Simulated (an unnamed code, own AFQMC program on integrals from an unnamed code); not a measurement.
**SiNH3 (singlet): quantum Monte Carlo beside coupled cluster at distance Si1–N2 = 3.194 Å, cc-pVDZ**

Aim: compute SiNH3 (singlet) with auxiliary-field quantum Monte Carlo on the same integrals as coupled cluster, and set the energies side by side.

Method: cc-pVDZ, frozen cores; program: unnamed code, Gaussian basis, and an in-house AFQMC program on its integrals; all values are calculated.

Plan: PBE (unrestricted); r2SCAN (unrestricted); PBE0 (unrestricted); B3LYP (unrestricted); wB97M-V (unrestricted); B2PLYP (unrestricted); CCSD(T) on RHF; Phaseless AFQMC, CISD trial on RHF; UHF; CCSD(T) on UHF; Phaseless AFQMC, CISD trial on UHF.

2 further runs of the same task are left out: 2 that didn't finish.

## 1. The system

The geometry derives from a PBE0/def2-TZVP stationary point (not a proven minimum). One bond is set to the value named and the two fragments are kept rigid.

5 atoms, charge 0, spin multiplicity 1.

Atoms are counted from 1 here; the program's logs count them from 0.

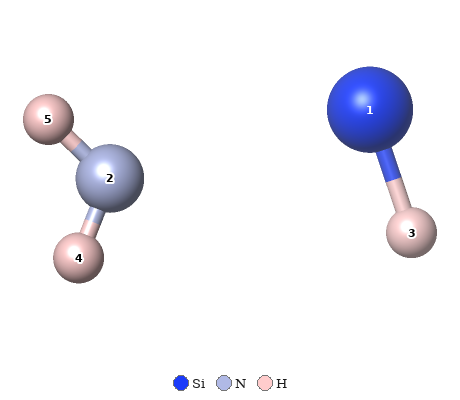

The geometry (silicon blue, nitrogen light blue, hydrogen pink); atoms are numbered from 1 in the order of the file.

As a file:

```
Si    0.00000   -0.12150    1.15111
N     0.00000    0.12273   -2.03354
H     0.00000    1.39389    1.37708
H     0.00000    0.97852   -2.56617
H     0.00000   -0.69234   -2.62703
```

## 2. PBE (unrestricted)

File in.yaml:

```yaml
crystal:
  periodic: [false, false, false]
  atoms:
    - {symbol: Si, position_ang: [0.000000, -0.121503, 1.151112]}
    - {symbol: N, position_ang: [0.000000, 0.122731, -2.033537]}
    - {symbol: H, position_ang: [0.000000, 1.393885, 1.377083]}
    - {symbol: H, position_ang: [0.000000, 0.978523, -2.566168]}
    - {symbol: H, position_ang: [0.000000, -0.692340, -2.627029]}
basis:
  gaussian: {orbitals: cc-pVDZ}
magnetization: {spin_polarized: true, initial_magnetization: 0}
hamiltonian: {xc: {name: PBE}}
output: {orbitals: {seedname: orbitals}}
```

Command:

```
> dft run in.yaml --threads 1 --pin off --events-out ev --progress --plain --max-ram 1382MiB
```

Log:

```text
Functional definition: PBE
  name "PBE"
  cite "Perdew, Burke & Ernzerhof, Phys. Rev. Lett. 77, 3865 (1996) doi:10.1103/PhysRevLett.77.3865"
  parent pbe
  parameter kappa = 0.804
  parameter beta = 0.06672455060314922
  exchange = pbe_x(kappa = kappa, mu = beta*pi^2/3)
  correlation = pbe_c(beta = beta)
610 factors; their error is unknown
mean field evaluation 1: about -9390.5107 eV, gradient 5.1e1 eV
mean field evaluation 2: about -9149.7248 eV, gradient 1.0e2 eV
mean field evaluation 4: about -9394.0328 eV, gradient 3.6e1 eV
mean field evaluation 8: about -9376.5802 eV, gradient 5.4e1 eV
mean field evaluation 16: about -9405.3852 eV, gradient 3.2e-5 eV
mean field evaluation 32: about -9395.2665 eV, gradient 2.8e1 eV
mean field evaluation 64: about -9404.9739 eV, gradient 1.4e-2 eV
mean field -9405.70905427 eV, -345.6534323259 hartree, gradient 2.2e-5 eV, S^2 0.712396; 10 other end points of the search recorded, 0 dependent functions left out
reference -9405.70908756 eV, -345.6534335492 hartree; 12, 12 occupied and 35, 35 virtual orbitals, 610 factors
Total energy: -9405.70908756 eV, -345.6534335492 hartree
```

Wall time 4.8 s (1 thread of Arm Neoverse V2, shared host).

From the report: ⟨S²⟩ of the determinant 0.712 (pure singlet: 0.00). The determinant is far from a pure spin state, so its energy mixes those of several spin states (harmless only where they are near-degenerate, as at dissociation).

## 3. r2SCAN (unrestricted)

Edit in.yaml of step 2 so:

```diff
@@ -11,3 +11,2 @@
 magnetization: {spin_polarized: true, initial_magnetization: 0}
-hamiltonian: {xc: {name: PBE}}
-output: {orbitals: {seedname: orbitals}}
+hamiltonian: {xc: {name: r2SCAN}}
```

Launched as before.

Log, shortened:

```text
Functional definition: r2SCAN
  name "r2SCAN"
  cite "Furness, Kaplan, Ning, Perdew & Sun, J. Phys. Chem. Lett. 11, 8208 (2020) doi:10.1021/acs.jpclett.0c02405"
  cite "Furness, Kaplan, Ning, Perdew & Sun, J. Phys. Chem. Lett. 11, 9248 (2020) doi:10.1021/acs.jpclett.0c03077"
  parent r2scan
[...]
610 factors; their error is unknown
[...]
mean field -9410.00996048 eV, -345.8114877139 hartree, gradient 2.1e-5 eV, S^2 0.904996; 11 other end points of the search recorded, 0 dependent functions left out
reference -9410.00997090 eV, -345.8114880969 hartree; 12, 12 occupied and 35, 35 virtual orbitals, 610 factors
Total energy: -9410.00997090 eV, -345.8114880969 hartree
```

It took 13 s on 1 thread of Arm Neoverse V2, shared host.

From the report: ⟨S²⟩ of the determinant 0.905 (pure singlet: 0.00). The determinant is far from a pure spin state, so its energy mixes those of several spin states (harmless only where they are near-degenerate, as at dissociation).

## 4. PBE0 (unrestricted)

Edit in.yaml of step 3 so:

```diff
@@ -11,2 +11,3 @@
 magnetization: {spin_polarized: true, initial_magnetization: 0}
-hamiltonian: {xc: {name: r2SCAN}}
+hamiltonian: {xc: {name: PBE0}}
+output: {orbitals: {seedname: orbitals}}
```

The command is unchanged.

Log, shortened:

```text
Functional definition: PBE0
  name "PBE0"
  cite "Adamo & Barone, J. Chem. Phys. 110, 6158 (1999) doi:10.1063/1.478522"
  cite "Perdew, Burke & Ernzerhof, Phys. Rev. Lett. 77, 3865 (1996) doi:10.1103/PhysRevLett.77.3865"
  parent pbe
[...]
453 factors; integrals over basis functions are off by at most 1.3e-3 eV
[...]
mean field -9406.50497760 eV, -345.6826819686 hartree, gradient 1.4e-5 eV, S^2 0.955111; 7 other end points of the search recorded, 0 dependent functions left out
reference -9406.50500100 eV, -345.6826828288 hartree; 12, 12 occupied and 35, 35 virtual orbitals, 453 factors
Total energy: -9406.50500100 eV, -345.6826828288 hartree
```

Run time: 3.8 s. Hardware: 1 thread of Arm Neoverse V2, shared host.

From the report: ⟨S²⟩ of the determinant 0.955 (pure singlet: 0.00). The determinant is far from a pure spin state, so its energy mixes those of several spin states (harmless only where they are near-degenerate, as at dissociation).

## 5. B3LYP (unrestricted)

Edit in.yaml of step 4 so:

```diff
@@ -11,3 +11,2 @@
 magnetization: {spin_polarized: true, initial_magnetization: 0}
-hamiltonian: {xc: {name: PBE0}}
-output: {orbitals: {seedname: orbitals}}
+hamiltonian: {xc: {name: B3LYP}}
```

Same command.

Log, shortened:

```text
Functional definition: B3LYP
  name "B3LYP"
  cite "Stephens, Devlin, Chabalowski & Frisch, J. Phys. Chem. 98, 11623 (1994) doi:10.1021/j100096a001"
  cite "Becke, Phys. Rev. A 38, 3098 (1988) doi:10.1103/PhysRevA.38.3098"
  cite "Lee, Yang & Parr, Phys. Rev. B 37, 785 (1988) doi:10.1103/PhysRevB.37.785"
  cite "Vosko, Wilk & Nusair, Can. J. Phys. 58, 1200 (1980) doi:10.1139/p80-159"
[...]
453 factors; integrals over basis functions are off by at most 1.3e-3 eV
[...]
mean field -9412.34155289 eV, -345.8971721546 hartree, gradient 1.9e-5 eV, S^2 0.889579; 7 other end points of the search recorded, 0 dependent functions left out
reference -9412.34176904 eV, -345.8971800980 hartree; 12, 12 occupied and 35, 35 virtual orbitals, 453 factors
Total energy: -9412.34176904 eV, -345.8971800980 hartree
```

It took 4.8 s on 1 thread of Arm Neoverse V2, shared host.

From the report: ⟨S²⟩ of the determinant 0.890 (pure singlet: 0.00). The determinant is far from a pure spin state, so its energy mixes those of several spin states (harmless only where they are near-degenerate, as at dissociation).

## 6. wB97M-V (unrestricted)

Edit in.yaml of step 5 so:

```diff
@@ -11,2 +11,3 @@
 magnetization: {spin_polarized: true, initial_magnetization: 0}
-hamiltonian: {xc: {name: B3LYP}}
+hamiltonian: {xc: {name: wB97M-V}}
+output: {orbitals: {seedname: orbitals}}
```

The command is unchanged.

Log, shortened:

```text
Functional definition: wB97M-V
  name "wB97M-V"
  cite "Mardirossian & Head-Gordon, J. Chem. Phys. 144, 214110 (2016) doi:10.1063/1.4952647"
  cite "Becke, J. Chem. Phys. 107, 8554 (1997) doi:10.1063/1.475007"
  cite "Vydrov & Van Voorhis, J. Chem. Phys. 133, 244103 (2010) doi:10.1063/1.3521275"
  # Of w^i u^j: cxij and so on, Table III.
[...]
  gx(w, u) = 1 - cx + cx01*u + cx10*w
  gss(w, u) = css00 + css04*u^4 + css10*w + css20*w^2 + css43*w^4*u^3
  gos(w, u) = cos00 + cos10*w + (cos20 + cos21*u)*w^2 + (cos60 + cos61*u)*w^6
[...]
      + integral(e_c_pw_mod_opposite_spin*gos(b97_w_opposite, b97_u_opposite)) + vv10(b, c)
453 factors; integrals over basis functions are off by at most 1.3e-3 eV
153 factors; integrals over basis functions are off by at most 1.2e-5 eV
[...]
mean field -9410.17197408 eV, -345.8174416039 hartree, gradient 1.2e-5 eV, S^2 0.976725; 5 other end points of the search recorded, 0 dependent functions left out
reference -9410.17200951 eV, -345.8174429059 hartree; 12, 12 occupied and 35, 35 virtual orbitals, 453 factors
Total energy: -9410.17200951 eV, -345.8174429059 hartree
```

Run time: 19 s. Hardware: 1 thread of Arm Neoverse V2, shared host.

From the report: ⟨S²⟩ of the determinant 0.977 (pure singlet: 0.00). The determinant is far from a pure spin state, so its energy mixes those of several spin states (harmless only where they are near-degenerate, as at dissociation).

## 7. B2PLYP (unrestricted)

Edit in.yaml of step 6 so:

```diff
@@ -11,3 +11,3 @@
 magnetization: {spin_polarized: true, initial_magnetization: 0}
-hamiltonian: {xc: {name: wB97M-V}}
-output: {orbitals: {seedname: orbitals}}
+hamiltonian: {xc: {name: B2PLYP}}
+correlation: {electrons: outside_noble_gas}
```

Launched as before.

Log, shortened:

```text
Functional definition: B2PLYP
  name "B2PLYP"
  cite "Grimme, J. Chem. Phys. 124, 034108 (2006) doi:10.1063/1.2148954"
  cite "Becke, Phys. Rev. A 38, 3098 (1988) doi:10.1103/PhysRevA.38.3098"
  cite "Lee, Yang & Parr, Phys. Rev. B 37, 785 (1988) doi:10.1103/PhysRevB.37.785"
[...]
453 factors; integrals over basis functions are off by at most 1.3e-3 eV
[...]
mean field -9404.73354588 eV, -345.6175830536 hartree, gradient 9.0e-6 eV, S^2 0.999668; 8 other end points of the search recorded, 0 dependent functions left out
6 core orbitals not correlated: weight in the atoms' cores, before any rotation towards them, 1.000 or more for the frozen orbitals, at most 0.000 for the correlated occupied ones
reference -9404.73367808 eV, -345.6175879120 hartree; 6, 6 occupied and 35, 35 virtual orbitals, 453 factors
second order -7.05553132 eV of doubles, -0.00000000 eV of singles
Total energy: -9406.63867154 eV, -345.6875951303 hartree
```

Wall time 4.4 s (1 thread of Arm Neoverse V2, shared host).

From the report: ⟨S²⟩ of the determinant 1.000 (pure singlet: 0.00). The determinant is far from a pure spin state, so its energy mixes those of several spin states (harmless only where they are near-degenerate, as at dissociation).

## 8. CCSD(T) on RHF

Edit in.yaml of step 7 so:

```diff
@@ -10,4 +10,3 @@
   gaussian: {orbitals: cc-pVDZ}
-magnetization: {spin_polarized: true, initial_magnetization: 0}
-hamiltonian: {xc: {name: B2PLYP}}
-correlation: {electrons: outside_noble_gas}
+magnetization: {spin_polarized: false}
+correlation: {method: ccsd_t, electrons: outside_noble_gas, hamiltonian_folder: ham}
```

Launched as before.

Log, shortened:

```text
Functional definition: HF
  name "HF"
  cite "Fock, Z. Phys. 61, 126 (1930) doi:10.1007/BF01340294"
  parent pbe
[...]
453 factors; integrals over basis functions are off by at most 1.3e-3 eV
[...]
mean field -9384.88709397 eV, -344.8882393983 hartree, gradient 1.9e-6 eV, S^2 0.000000; 5 other end points of the search recorded, 0 dependent functions left out; unrestricted orbitals would lower it
[...]
determinant -9384.88709397 eV, -344.8882393983 hartree, with singles and doubles -9393.32767611 eV, -345.1984250707 hartree
determinant -9378.74760785 eV, -344.6626174451 hartree, with no singles and doubles
unrestricted determinant -9388.07362442 eV, -345.0053422328 hartree, S^2 1.0250
6 core orbitals not correlated: weight in the atoms' cores, before any rotation towards them, 1.000 or more for the frozen orbitals, at most 0.000 for the correlated occupied ones
reference -9384.88709397 eV, -344.8882393983 hartree; 6, 6 occupied and 35, 35 virtual orbitals, 453 factors
second order -7.53091975 eV of doubles, -0.00000000 eV of singles
cycle   1  -8.41891000 eV  change    2.2e-2 eV  update   5.6e-2
[...]
cycle  18  -8.64293018 eV  change    7.6e-6 eV  update   4.6e-6
perturbative correction -5.55470179 eV, -0.2041315257 hartree
WARN: the results are in doubt because among natural orbitals full CI differs from the method by +3.539 eV
Total energy: -9399.08472593 eV, -345.4099927496 hartree
In doubt: among natural orbitals full CI differs from the method by +3.539 eV
```

It took 2.7 s on 1 thread of Arm Neoverse V2, shared host.

From the report: correlation -14.1976 eV; T1 0.251; largest double amplitude 0.55. Mind the lines of doubt at the end of the log.

This run also writes the integrals to the folder ham.

(Part 1 of 2 ends here.)
